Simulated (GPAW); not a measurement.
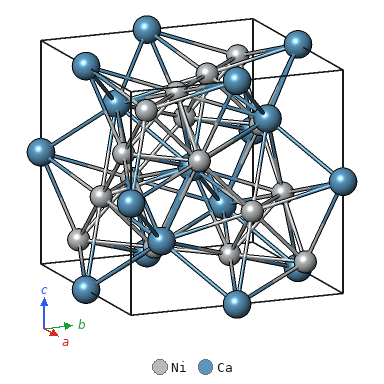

System: CaNi₂, space group Fd-3m (No. 227). The picture shows the conventional cell.

Input of the run:
```
import spglib
from ase import Atoms
from ase.eos import EquationOfState
from ase.io import Trajectory, read
from ase.units import GPa
from gpaw import GPAW, PW, setup_paths

setup_paths.insert(0, '.')

atoms = read('CaNi2.cif')
cell, positions, numbers = spglib.find_primitive(
    (atoms.cell[:], atoms.get_scaled_positions(), atoms.numbers), symprec=1e-4)
atoms = Atoms(numbers, cell=cell, scaled_positions=positions, pbc=True)
atoms.set_initial_magnetic_moments([1.0, 1.0, 1.0, 1.0, 0.0, 0.0])

traj = Trajectory('eos.traj', 'w')
volumes, energies = [], []
for x in [0.94, 0.96, 0.98, 1.0, 1.02, 1.04, 1.06]:
    a = atoms.copy()
    a.set_cell(atoms.cell * x**(1 / 3), scale_atoms=True)
    calc = GPAW(mode=PW(600),
                xc='GGA_X_OPTX+GGA_C_LYP',
                kpts={'size': (4, 4, 4), 'gamma': True},
                occupations={'name': 'fermi-dirac', 'width': 0.05},
                nbands=69,
                convergence={'density': 1e-05, 'energy': 1e-05},
                eigensolver='davidson',
                maxiter=150,
                txt=f'eos-{x:.2f}.txt')
    a.calc = calc
    energies.append(a.get_potential_energy(force_consistent=True))
    volumes.append(a.get_volume())
    p = -a.get_stress()[:3].mean() / GPa
    calc.write(f'eos-{x:.2f}.gpw')
    traj.write(a)
    print(f'{x:.2f} {volumes[-1]:10.4f} A^3 {energies[-1]:14.6f} eV {p:9.3f} GPa', flush=True)

v0, e0, B = EquationOfState(volumes, energies, eos='birchmurnaghan').fit()
print(f'V0 = {v0:.4f} A^3, E0 = {e0:.6f} eV, B0 = {B / GPa:.2f} GPa')
```

Command:
```bash
gpaw-setup -f GGA_X_OPTX+GGA_C_LYP Ca Ni
OMP_NUM_THREADS=1 python run.py
```

Calculation (GPAW 26.7.0): PAW DFT in plane waves, on a grid or in atomic orbitals, collinear spins; energies at scaled volumes of the given cell, shape and fractions fixed, counted from the fit's minimum, third-order Birch-Murnaghan fit. Level: OLYP, collinear spin.

k mesh 4×4×4; occupations Fermi–Dirac; smearing width 0.05 eV; potentials PAW data sets made by gpaw setup for the functional; wave cutoff 600 eV; program settings basis pw.

Describe the result: the energy and pressure against volume. The volume takes the values 14.17, 14.47, 14.77, 15.07, 15.37, 15.68, 15.98 Å³/atom.

A third-order Birch–Murnaghan fit gives V0 = 15.96 Å³/atom, B0 = 85.7 GPa and B′ = 4.1. The energy falls from 65.77 meV/atom at volume 14.17 Å³/atom to 0.00 meV/atom at 15.98 Å³/atom. The pressure falls from 13.05 GPa at volume 14.17 Å³/atom to −0.12 GPa at 15.98 Å³/atom, and changes sign near 15.96 Å³/atom.

```json
{"volume (Å³/atom)": "14.17", "energy (meV/atom)": "65.77", "pressure (GPa)": "13.05"}
{"volume (Å³/atom)": "14.47", "energy (meV/atom)": "43.93", "pressure (GPa)": "10.24"}
{"volume (Å³/atom)": "14.77", "energy (meV/atom)": "26.95", "pressure (GPa)": "7.71"}
{"volume (Å³/atom)": "15.07", "energy (meV/atom)": "14.50", "pressure (GPa)": "5.44"}
{"volume (Å³/atom)": "15.37", "energy (meV/atom)": "6.11", "pressure (GPa)": "3.39"}
{"volume (Å³/atom)": "15.68", "energy (meV/atom)": "1.40", "pressure (GPa)": "1.54"}
{"volume (Å³/atom)": "15.98", "energy (meV/atom)": "0.00", "pressure (GPa)": "-0.12"}
```

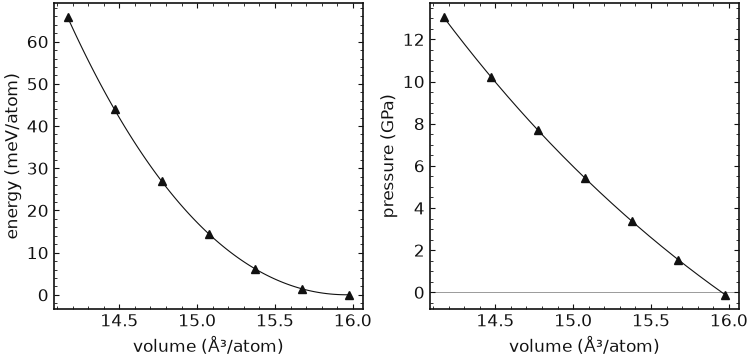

Keep in mind: coarse k mesh; the fit and the printed pressures don't fully agree, or the minimum lies near the end of the range.

Time and hardware: the OLYP equation of state behind this (6 atoms in its input) took 12 min of wall time on one thread of Intel Xeon Platinum 8488C (Sapphire Rapids). The host was shared, so the time is rough.
